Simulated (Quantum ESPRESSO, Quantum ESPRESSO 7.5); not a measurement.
# SiC (zinc blende type): gap and tunnelling decay against the lattice constant

How does squeezing or stretching SiC (zinc blende type) change its quality as a tunnel barrier?

Program: Quantum ESPRESSO 7.5. Level of theory: plane-wave DFT, PBE, GBRV ultrasoft pseudopotentials. Results are calculated unless marked as measured.

Experimental background.

For SiC, cubic 3C zincblende (literature value), “Insight into the structural, elastic and electronic properties of a new orthorhombic 6O-SiC polytype” (2020, pmc:7200658) quotes earlier work: band gap (indirect gap) 2.4 eV [literature value; measurement temperature and method not stated].

Report form: the programs' logs are mostly left out.

### 1. Set-up

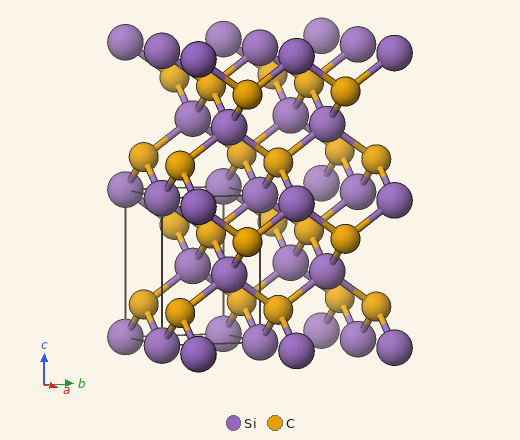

Start, viewed from the side, with the c axis up; silicon purple, carbon orange. 2×2×2 cells are drawn. Some periodic images of atoms are drawn too.

### 2. Self-consistent run, a = 4.117 Å

pwcond needs a cell whose third axis lies along the current and stands perpendicular to the other two.

The input, a0.scf.in:

```
&control
  prefix = 'a0.scf'
  outdir = './out'
  pseudo_dir = './pseudo'
  calculation = 'scf'
  tprnfor = .true.
/
&system
  ibrav = 0
  nat = 4
  ntyp = 2
  ecutwfc = 40
  ecutrho = 200
  occupations = 'fixed'
  nbnd = 12
/
&electrons
  conv_thr = 1e-09
  mixing_beta = 0.6
  electron_maxstep = 120
/
ATOMIC_SPECIES
  Si  28.0850  si_pbe_v1.uspp.F.UPF
  C   12.0110  c_pbe_v1.2.uspp.F.UPF
CELL_PARAMETERS angstrom
  2.91115861814502 0.00000000000000 0.00000000000000
  0.00000000000000 2.91115861814502 0.00000000000000
  0.00000000000000 0.00000000000000 4.11700000000000
ATOMIC_POSITIONS crystal
  Si  0.000000000000 0.000000000000 0.000000000000
  C   0.500000000000 0.000000000000 0.250000000000
  Si  0.500000000000 0.500000000000 0.500000000000
  C   0.000000000000 0.500000000000 0.750000000000
K_POINTS automatic
  8 8 6 0 0 0
```

Started as:

```console
$ OMP_NUM_THREADS=1 mpirun -n 4 pw.x -nk 4 -in a0.scf.in > a0.scf.out
```

Run time: 7.2 s. Hardware: 4 MPI ranks of Intel Xeon at 2.70GHz, shared host; peak memory 0.26 GiB; 27 s of CPU time.

This step gave:

- free energy: -573.5589 eV
- valence top, on the run's zero: 11.73 eV
- conduction bottom, on the run's zero: 12.93 eV
- gap by band count: 1.195 eV

### 3. Complex band structure, a = 4.117 Å

ikind = 0 solves one period of the crystal for all kz, real and complex, at each energy and k across. ewind and epsproj trim the two-dimensional plane-wave basis; nz1 sets the subslabs.

The input, a0.cbs.in:

```
&inputcond
  outdir = './out'
  prefixl = 'a0.scf'
  band_file = 'a0.cbs'
  ikind = 0
  ewind = 4.0
  epsproj = 1e-05
  nz1 = 7
  energy0 = 4.5
  denergy = -0.1
/
3
  0.00000000 0.00000000 1.00000000
  0.50000000 0.00000000 1.00000000
  0.50000000 0.50000000 1.00000000
56
```

Started as:

```console
$ OMP_NUM_THREADS=1 mpirun -n 4 pwcond.x -in a0.cbs.in > a0.cbs.out
```

Elapsed: 63 s, on 4 MPI ranks; peak memory 0.24 GiB.

Numbers from this step:

```
peak of the smallest κ at the zone centre : 0.275 Å⁻¹
energy of the peak at the zone centre     : 0.7 eV
```

K across = (0, 0) in the cell's reciprocal vectors; values within 0.0025 1/Å of each other count once, columns are sorted by size at each energy, a dash where no further value was kept. Table of Im kz of the slowest decaying states by energy, zero at the highest filled level of the SCF mesh:

```csv
energy (eV),decay 1 (Å⁻¹),decay 2 (Å⁻¹),decay 3 (Å⁻¹)
-1.000,0.625,1.29,2.12
-0.500,0.544,1.24,2.09
0.000,0.021,0.025,0.453
0.500,0.236,0.267,0.343
1.000,0.181,0.32,0.359
1.500,0.376,0.417,0.991
2.000,0.415,0.456,0.919
2.500,0.442,0.483,0.839
3.000,0.46,0.5,0.751
3.500,0.47,0.508,0.649
4.000,0.473,0.51,0.528
4.500,0.368,0.47,0.505
```

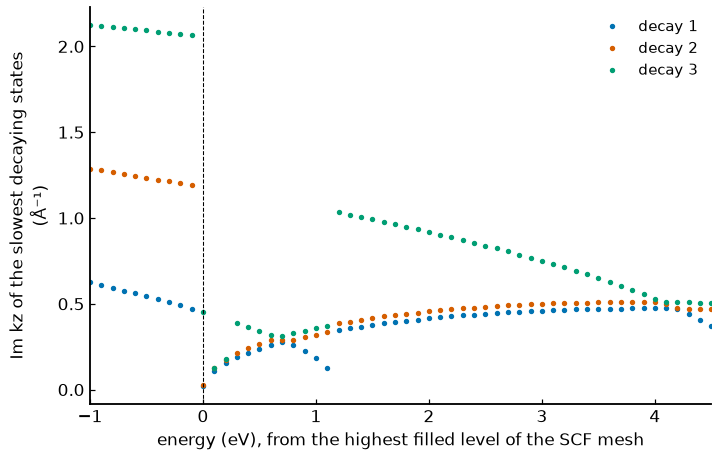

Im kz of the slowest decaying states against energy.

K across = (1/2, 0) in the cell's reciprocal vectors; values within 0.0025 1/Å of each other count once, columns are sorted by size at each energy, a dash where no further value was kept. The Im kz of the slowest decaying states by energy, zero at the highest filled level of the SCF mesh:

```csv
energy (eV),decay 1 (Å⁻¹),decay 2 (Å⁻¹),decay 3 (Å⁻¹)
-1.000,0.083,0.317,0.322
-0.500,0.212,0.639,1.35
0.000,0.28,0.736,1.30
0.500,0.328,0.782,1.24
1.000,0.364,0.804,1.18
1.500,0.392,0.811,1.11
2.000,0.412,0.807,1.05
2.500,0.427,0.796,0.975
3.000,0.436,0.777,0.9
3.500,0.439,0.753,0.82
4.000,0.435,0.723,0.733
4.500,0.425,0.637,0.688
```

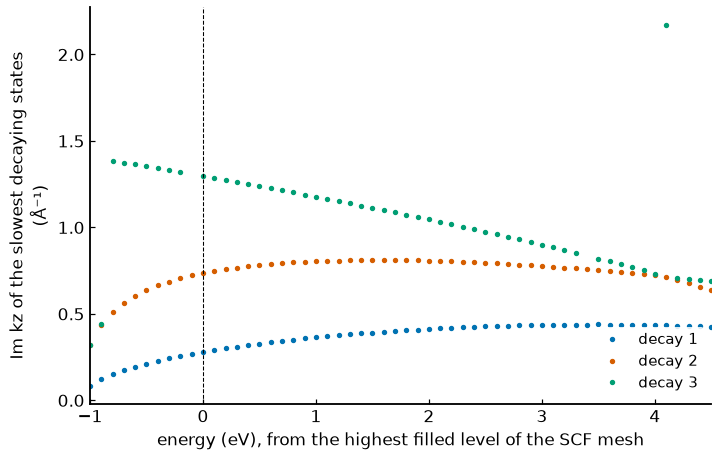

Im kz of the slowest decaying states, plotted against energy.

K across = (1/2, 1/2) in the cell's reciprocal vectors; values within 0.0025 1/Å of each other count once, columns are sorted by size at each energy, a dash where no further value was kept. Table of Im kz of the slowest decaying states by energy, zero at the highest filled level of the SCF mesh:

```csv
energy (eV),decay 1 (Å⁻¹),decay 2 (Å⁻¹),decay 3 (Å⁻¹)
-1.000,0.276,0.395,2.35
-0.500,0.26,0.407,2.32
0.000,0.232,0.413,2.29
0.500,0.186,0.413,2.26
1.000,0.103,0.407,2.23
1.500,0.396,2.19,2.44
2.000,0.38,2.16,2.41
2.500,0.357,2.13,2.39
3.000,0.329,2.10,2.37
3.500,0.292,2.06,2.34
4.000,0.243,2.03,2.32
4.500,0.173,1.99,2.29
```

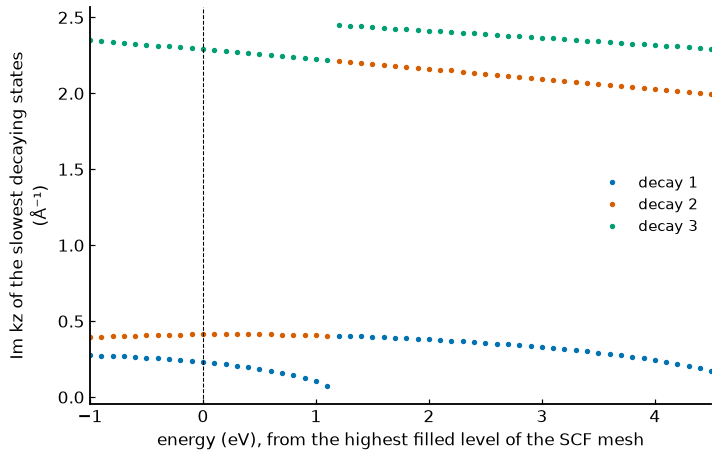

Im kz of the slowest decaying states against energy.

### 4. Self-consistent run, a = 4.183 Å

a1.scf.in is the input of step 2 with these lines changed:

```diff
@@ -1,3 +1,3 @@
 &control
-  prefix = 'a0.scf'
+  prefix = 'a1.scf'
   outdir = './out'
@@ -25,5 +25,5 @@
 CELL_PARAMETERS angstrom
-  2.91115861814502 0.00000000000000 0.00000000000000
-  0.00000000000000 2.91115861814502 0.00000000000000
-  0.00000000000000 0.00000000000000 4.11700000000000
+  2.95782766570333 0.00000000000000 0.00000000000000
+  0.00000000000000 2.95782766570333 0.00000000000000
+  0.00000000000000 0.00000000000000 4.18300000000000
 ATOMIC_POSITIONS crystal
```

Started as:

```console
$ OMP_NUM_THREADS=1 mpirun -n 4 pw.x -nk 4 -in a1.scf.in > a1.scf.out
```

Run time: 7.6 s. Hardware: 4 MPI ranks; peak memory 0.27 GiB.

Numbers from this step:

```
free energy                          : -574.0566 eV
valence top, on the run's zero       : 11.07 eV
conduction bottom, on the run's zero : 12.32 eV
gap by band count                    : 1.247 eV
```

### 5. Complex band structure, a = 4.183 Å

a1.cbs.in is the input of step 3 with these lines changed:

```diff
@@ -2,4 +2,4 @@
   outdir = './out'
-  prefixl = 'a0.scf'
-  band_file = 'a0.cbs'
+  prefixl = 'a1.scf'
+  band_file = 'a1.cbs'
   ikind = 0
```

Started as:

```console
$ OMP_NUM_THREADS=1 mpirun -n 4 pwcond.x -in a1.cbs.in > a1.cbs.out
```

The job ended after 68 s (4 MPI ranks; peak memory 0.24 GiB; 4.5 min of CPU time).

Numbers from this step:

| Property | Result |
| --- | --- |
| energy of the peak at the zone centre | 0.8 eV |

### 6. Ground state, a = 4.249 Å

a2.scf.in is the input of step 4 with these lines changed:

```diff
@@ -1,3 +1,3 @@
 &control
-  prefix = 'a1.scf'
+  prefix = 'a2.scf'
   outdir = './out'
@@ -25,5 +25,5 @@
 CELL_PARAMETERS angstrom
-  2.95782766570333 0.00000000000000 0.00000000000000
-  0.00000000000000 2.95782766570333 0.00000000000000
-  0.00000000000000 0.00000000000000 4.18300000000000
+  3.00449671326164 0.00000000000000 0.00000000000000
+  0.00000000000000 3.00449671326164 0.00000000000000
+  0.00000000000000 0.00000000000000 4.24900000000000
 ATOMIC_POSITIONS crystal
```

Started as:

```console
$ OMP_NUM_THREADS=1 mpirun -n 4 pw.x -nk 4 -in a2.scf.in > a2.scf.out
```

Wall time 7.6 s (4 MPI ranks); peak memory 0.27 GiB; 29 s of CPU time.

Numbers from this step:

- free energy: -574.3882 eV
- valence top, on the run's zero: 10.44 eV
- conduction bottom, on the run's zero: 11.73 eV
- gap by band count: 1.296 eV

The run needed 9 iterations to bring the estimated error under 1e-09 Ry.

### 7. Complex bands with pwcond.x, a = 4.249 Å

a2.cbs.in is the input of step 5 with these lines changed:

```diff
@@ -2,4 +2,4 @@
   outdir = './out'
-  prefixl = 'a1.scf'
-  band_file = 'a1.cbs'
+  prefixl = 'a2.scf'
+  band_file = 'a2.cbs'
   ikind = 0
```

Started as:

```console
$ OMP_NUM_THREADS=1 mpirun -n 4 pwcond.x -in a2.cbs.in > a2.cbs.out
```

It took 73 s on 4 MPI ranks; peak memory 0.25 GiB.

Numbers from this step:

| Property | Result |
| --- | --- |
| peak of the smallest κ at the zone centre | 0.274 Å⁻¹ |

### 8. Self-consistent run, a = 4.314 Å

a3.scf.in is the input of step 6 with these lines changed:

```diff
@@ -1,3 +1,3 @@
 &control
-  prefix = 'a2.scf'
+  prefix = 'a3.scf'
   outdir = './out'
@@ -25,5 +25,5 @@
 CELL_PARAMETERS angstrom
-  3.00449671326164 0.00000000000000 0.00000000000000
-  0.00000000000000 3.00449671326164 0.00000000000000
-  0.00000000000000 0.00000000000000 4.24900000000000
+  3.05045865403877 0.00000000000000 0.00000000000000
+  0.00000000000000 3.05045865403877 0.00000000000000
+  0.00000000000000 0.00000000000000 4.31400000000000
 ATOMIC_POSITIONS crystal
```

Started as:

```console
$ OMP_NUM_THREADS=1 mpirun -n 4 pw.x -nk 4 -in a3.scf.in > a3.scf.out
```

Wall time 6 s (4 MPI ranks); peak memory 0.27 GiB.

This step gave:

```
free energy                          : -574.5713 eV
valence top, on the run's zero       : 9.844 eV
conduction bottom, on the run's zero : 11.18 eV
gap by band count                    : 1.340 eV
```

### 9. Complex band structure, a = 4.314 Å

a3.cbs.in is the input of step 7 with these lines changed:

```diff
@@ -2,4 +2,4 @@
   outdir = './out'
-  prefixl = 'a2.scf'
-  band_file = 'a2.cbs'
+  prefixl = 'a3.scf'
+  band_file = 'a3.cbs'
   ikind = 0
```

Started as:

```console
$ OMP_NUM_THREADS=1 mpirun -n 4 pwcond.x -in a3.cbs.in > a3.cbs.out
```

It took 62 s on 4 MPI ranks; peak memory 0.25 GiB; 4.1 min of CPU time.

Numbers from this step:

* peak of the smallest κ at the zone centre: 0.277 Å⁻¹
* energy of the peak at the zone centre: 0.9 eV

### 10. SCF with pw.x, a = 4.38 Å

a4.scf.in is the input of step 8 with these lines changed:

```diff
@@ -1,3 +1,3 @@
 &control
-  prefix = 'a3.scf'
+  prefix = 'a4.scf'
   outdir = './out'
@@ -25,5 +25,5 @@
 CELL_PARAMETERS angstrom
-  3.05045865403877 0.00000000000000 0.00000000000000
-  0.00000000000000 3.05045865403877 0.00000000000000
-  0.00000000000000 0.00000000000000 4.31400000000000
+  3.09712770159708 0.00000000000000 0.00000000000000
+  0.00000000000000 3.09712770159708 0.00000000000000
+  0.00000000000000 0.00000000000000 4.38000000000000
 ATOMIC_POSITIONS crystal
```

Started as:

```console
$ OMP_NUM_THREADS=1 mpirun -n 4 pw.x -nk 4 -in a4.scf.in > a4.scf.out
```

The job ended after 5.4 s (4 MPI ranks; peak memory 0.28 GiB; 20 s of CPU time).

Numbers from this step:

| Property | Result |
| --- | --- |
| free energy | -574.6287 eV |
| valence top, on the run's zero | 9.270 eV |
| conduction bottom, on the run's zero | 10.65 eV |
| gap by band count | 1.382 eV |

### 11. Complex band structure, a = 4.38 Å

a4.cbs.in is the input of step 9 with these lines changed:

```diff
@@ -2,4 +2,4 @@
   outdir = './out'
-  prefixl = 'a3.scf'
-  band_file = 'a3.cbs'
+  prefixl = 'a4.scf'
+  band_file = 'a4.cbs'
   ikind = 0
```

Started as:

```console
$ OMP_NUM_THREADS=1 mpirun -n 4 pwcond.x -in a4.cbs.in > a4.cbs.out
```

The job ended after 60 s (4 MPI ranks; peak memory 0.25 GiB).

Read from the output:

| Property | Result |
| --- | --- |
| peak of the smallest κ at the zone centre | 0.268 Å⁻¹ |

K across = (0, 0) in the cell's reciprocal vectors; values within 0.0025 1/Å of each other count once, columns are sorted by size at each energy, a dash where no further value was kept. The Im kz of the slowest decaying states by energy, zero at the highest filled level of the SCF mesh:

```csv
energy (eV),decay 1 (Å⁻¹),decay 2 (Å⁻¹),decay 3 (Å⁻¹)
-1.000,0.659,1.20,2.05
-0.500,0.583,1.14,2.02
0.000,0.016,0.019,0.497
0.500,0.208,0.262,0.396
1.000,0.261,0.279,0.348
1.500,0.323,0.401,0.867
2.000,0.35,0.434,0.784
2.500,0.365,0.454,0.692
3.000,0.37,0.463,0.585
3.500,0.365,0.454,0.464
4.000,0.269,0.35,0.456
4.500,0.324,0.44,1.64
```

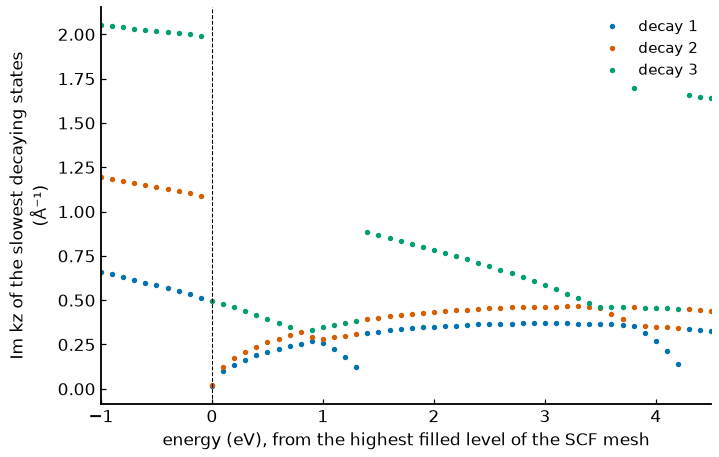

Im kz of the slowest decaying states, plotted against energy.

### 12. Ground state, a = 4.446 Å

a5.scf.in is the input of step 10 with these lines changed:

```diff
@@ -1,3 +1,3 @@
 &control
-  prefix = 'a4.scf'
+  prefix = 'a5.scf'
   outdir = './out'
@@ -25,5 +25,5 @@
 CELL_PARAMETERS angstrom
-  3.09712770159708 0.00000000000000 0.00000000000000
-  0.00000000000000 3.09712770159708 0.00000000000000
-  0.00000000000000 0.00000000000000 4.38000000000000
+  3.14379674915539 0.00000000000000 0.00000000000000
+  0.00000000000000 3.14379674915539 0.00000000000000
+  0.00000000000000 0.00000000000000 4.44600000000000
 ATOMIC_POSITIONS crystal
```

Started as:

```console
$ OMP_NUM_THREADS=1 mpirun -n 4 pw.x -nk 4 -in a5.scf.in > a5.scf.out
```

It took 5.8 s on 4 MPI ranks; peak memory 0.28 GiB.

Numbers from this step:

```
free energy                          : -574.5724 eV
valence top, on the run's zero       : 8.723 eV
conduction bottom, on the run's zero : 10.14 eV
gap by band count                    : 1.420 eV
```

### 13. Complex band structure, a = 4.446 Å

a5.cbs.in is the input of step 11 with these lines changed:

```diff
@@ -2,4 +2,4 @@
   outdir = './out'
-  prefixl = 'a4.scf'
-  band_file = 'a4.cbs'
+  prefixl = 'a5.scf'
+  band_file = 'a5.cbs'
   ikind = 0
```

Started as:

```console
$ OMP_NUM_THREADS=1 mpirun -n 4 pwcond.x -in a5.cbs.in > a5.cbs.out
```

The job ended after 71 s (4 MPI ranks; peak memory 0.25 GiB; 4.7 min of CPU time).

This step gave:

```
energy of the peak at the zone centre : 1 eV
```

### 14. Self-consistent run, a = 4.511 Å

a6.scf.in is the input of step 12 with these lines changed:

```diff
@@ -1,3 +1,3 @@
 &control
-  prefix = 'a5.scf'
+  prefix = 'a6.scf'
   outdir = './out'
@@ -25,5 +25,5 @@
 CELL_PARAMETERS angstrom
-  3.14379674915539 0.00000000000000 0.00000000000000
-  0.00000000000000 3.14379674915539 0.00000000000000
-  0.00000000000000 0.00000000000000 4.44600000000000
+  3.18975868993252 0.00000000000000 0.00000000000000
+  0.00000000000000 3.18975868993252 0.00000000000000
+  0.00000000000000 0.00000000000000 4.51100000000000
 ATOMIC_POSITIONS crystal
```

Started as:

```console
$ OMP_NUM_THREADS=1 mpirun -n 4 pw.x -nk 4 -in a6.scf.in > a6.scf.out
```

Elapsed: 8.6 s, on 4 MPI ranks; peak memory 0.28 GiB.

Read from the output:

| Item | Value |
| --- | --- |
| free energy | -574.4198 eV |
| valence top, on the run's zero | 8.209 eV |
| conduction bottom, on the run's zero | 9.663 eV |
| gap by band count | 1.454 eV |

### 15. Complex band structure, a = 4.511 Å

a6.cbs.in is the input of step 13 with these lines changed:

```diff
@@ -2,4 +2,4 @@
   outdir = './out'
-  prefixl = 'a5.scf'
-  band_file = 'a5.cbs'
+  prefixl = 'a6.scf'
+  band_file = 'a6.cbs'
   ikind = 0
```

Started as:

```console
$ OMP_NUM_THREADS=1 mpirun -n 4 pwcond.x -in a6.cbs.in > a6.cbs.out
```

Wall time 87 s (4 MPI ranks); peak memory 0.26 GiB.

Read from the output:

* peak of the smallest κ at the zone centre: 0.257 Å⁻¹
* energy of the peak at the zone centre: 1.1 eV

### 16. SCF with pw.x, a = 4.577 Å

a7.scf.in is the input of step 14 with these lines changed:

```diff
@@ -1,3 +1,3 @@
 &control
-  prefix = 'a6.scf'
+  prefix = 'a7.scf'
   outdir = './out'
@@ -25,5 +25,5 @@
 CELL_PARAMETERS angstrom
-  3.18975868993252 0.00000000000000 0.00000000000000
-  0.00000000000000 3.18975868993252 0.00000000000000
-  0.00000000000000 0.00000000000000 4.51100000000000
+  3.23642773749083 0.00000000000000 0.00000000000000
+  0.00000000000000 3.23642773749083 0.00000000000000
+  0.00000000000000 0.00000000000000 4.57700000000000
 ATOMIC_POSITIONS crystal
```

Started as:

```console
$ OMP_NUM_THREADS=1 mpirun -n 4 pw.x -nk 4 -in a7.scf.in > a7.scf.out
```

Wall time 7.2 s (4 MPI ranks); peak memory 0.29 GiB.

Read from the output:

* free energy: -574.1791 eV
* valence top, on the run's zero: 7.710 eV
* conduction bottom, on the run's zero: 9.195 eV
* gap by band count: 1.486 eV

(Continued in part 2 of 2.)

[Logs are printed without paths, hosts, clocks, repeated set-up lines and the standing remarks that a program may print on its own settings, such as how far it seeks lower states.]

[Hosts, paths, dates, database ids (printed as entryN), source tags and the programs' standing remarks are cut or masked in the printed files.]

[Maps of the electrostatic potential energy from the unnamed code leave out the sawtooth potential of an applied field or a dipole correction, so their vacuum need not be flat; planar profiles and work functions include it.]
